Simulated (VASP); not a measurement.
# Band structure of Mo₃Si, by element

Mo₃Si, cubic, space group Pm3̄n (No. 223), with a = 4.953 Å. Computed with PBEsol in VASP (6 × 6 × 6 k-points). The size of the dots shows how much of each state lies on each element, as shares of the weight projected on atoms.

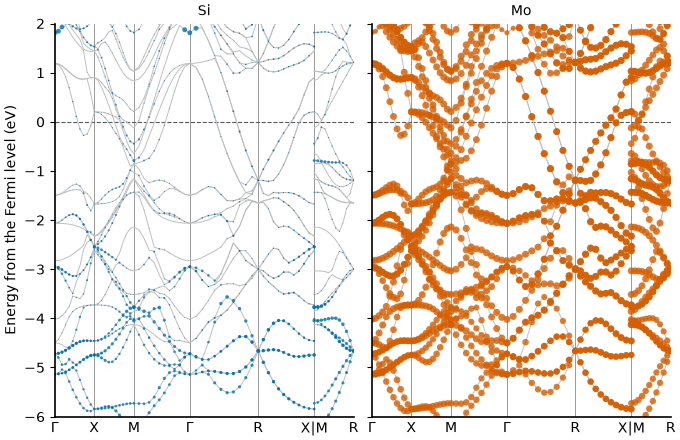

Within 0.3 eV of the Fermi level the states on these lines have 98 % of their weight on Mo and 2 % on Si. The run leaves out spin–orbit coupling, which splits some of these bands by up to a few tenths of an eV.

Cost of the run (VASP, SCF and bands, PBEsol, SiMo3, 8 atoms, k-mesh 6×6×6, cutoff 400 eV): 19 s of wall time on 8 MPI ranks of Intel Xeon 6975P-C (Granite Rapids), shared host.
